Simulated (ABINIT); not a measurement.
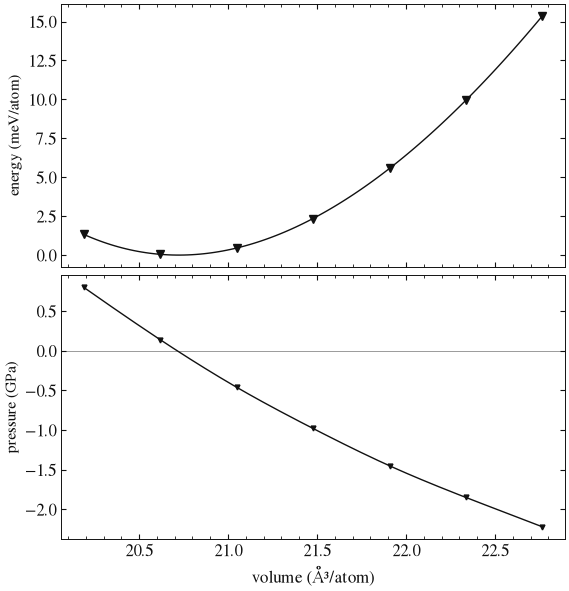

The plot gives the computed energy and pressure against volume for NaCl, space group Pm-3m (No. 221).

Cell as given: a = 3.502 Å, b = 3.502 Å, c = 3.502 Å, α = 90.00°, β = 90.00°, γ = 90.00°; 2 atoms.

Method: plane-wave DFT, no spin polarisation; energies at scaled volumes of the given cell, shape and fractions fixed, counted from the fit's minimum, third-order Birch-Murnaghan fit (ABINIT 10.8.3). Level: r2SCAN.

- k mesh: 5×5×5
- occupations: Fermi–Dirac
- smearing width: 0.05 eV
- potentials: unnamed-code PAW PBE default generated set, frozen core
- wave cutoff: 489.8 eV
- program settings: ecut fine grid 979.61 eV

### What equilibrium volume and bulk modulus follow from the curve?

A third-order Birch–Murnaghan fit gives V0 = 20.72 Å³/atom, B0 = 29.4 GPa and B′ = 4.9.

### Read off the course of the pressure.

It falls from 0.80 GPa at volume 20.19 Å³/atom to −2.22 GPa at 22.77 Å³/atom, and changes sign near 20.72 Å³/atom.

Keep in mind: pressures at fixed basis lie under the slope of the energies.

The computed values:

```tsv
volume (Å³/atom)	energy (meV/atom)	pressure (GPa)
20.19	1.33	0.80
20.62	0.05	0.14
21.05	0.45	-0.46
21.48	2.35	-0.98
21.91	5.59	-1.45
22.34	9.94	-1.85
22.77	15.38	-2.22
```

Timing: the r2SCAN equation of state behind this (2 atoms in its input) took 2.9 min of wall time on 4 MPI ranks of Arm Neoverse V1. The command was `mpirun --bind-to none -np 4 abinit run.abi > log 2>&1`. The host was shared with other jobs, which can slow a run.
